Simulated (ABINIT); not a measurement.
System: NbB₂, space group P6/mmm (No. 191).

Input file:
```
# Datasets: one volume each
ndtset 7
getwfk -1
scalecart1 3*0.9795861087
scalecart2 3*0.9864848297
scalecart3 3*0.9932883884
scalecart4 3*1.0000000000
scalecart5 3*1.0066227096
scalecart6 3*1.0131594038
scalecart7 3*1.0196128224

# Pseudopotentials
pp_dirpath "./"
pseudos "Nb.GGA_PBE-JTH.xml, B.GGA_PBE-JTH.xml"

# Structure
acell 3*1.0
rprim
     5.8316948206     0.0000000000     0.0000000000
    -2.9158474103     5.0503958618     0.0000000000
     0.0000000000     0.0000000000     6.2474345680
ntypat 2
znucl 41 5
natom 3
typat 1 2 2
xred
     0.0000000000     0.0000000000     0.0000000000
     0.6666666667     0.3333333333     0.5000000000
     0.3333333333     0.6666666667     0.5000000000

# Plane-wave basis
ecut 571.439111 eV
pawecutdg 42.0
pawovlp 30

# k points
kptopt 1
ngkpt 10 10 8
nshiftk 1
shiftk 0.0 0.0 0.0

# Exchange and correlation
ixc 11

# Bands and occupations
nband 14
occopt 3
tsmear 0.00183747

# SCF cycle
nstep 100
tolvrs 1.0e-9

# Output
iomode 3
prtwf 1
prtden 0
prteig 0
prtebands 0
```

Command:
```bash
abinit run.abi > log 2>&1
```

Method: plane-wave DFT, no spin polarisation; energies at scaled volumes of the given cell, shape and fractions fixed, counted from the fit's minimum, third-order Birch-Murnaghan fit (ABINIT 10.8.3). Level: PBE.

k mesh 10×10×8; occupations Fermi–Dirac; smearing width 0.05 eV; potentials JTH PAW PBE v2.0; wave cutoff 571.4 eV; program settings ecut fine grid 1142.88 eV.

What does the calculation give for the energy and pressure against volume? The volume takes the values 8.5434, 8.7252, 8.9070, 9.0887, 9.2705, 9.4523, 9.6341 Å³/atom.

A third-order Birch–Murnaghan fit gives V0 = 9.28 Å³/atom, B0 = 288 GPa and B′ = 4.0. The energy is 60.28 meV/atom at volume 8.5434 Å³/atom and 11.45 meV/atom at 9.6341 Å³/atom; the lowest computed point is at volume 9.2705 Å³/atom (0.01 meV/atom), and no other minimum shows. The pressure falls from 27.58 GPa at volume 8.5434 Å³/atom to −10.45 GPa at 9.6341 Å³/atom, and changes sign near 9.27 Å³/atom.

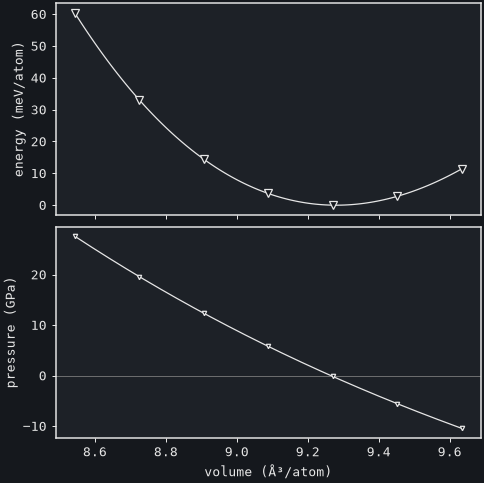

Caveats: pressures at fixed basis lie under the slope of the energies; shape and atomic fractions are frozen while scaling, which makes layered, chain and framework solids too stiff.

Time and hardware: the PBE equation of state behind this (3 atoms in its input) took 2.2 min on one thread of Arm Neoverse V2. The host was shared, so the time is rough.
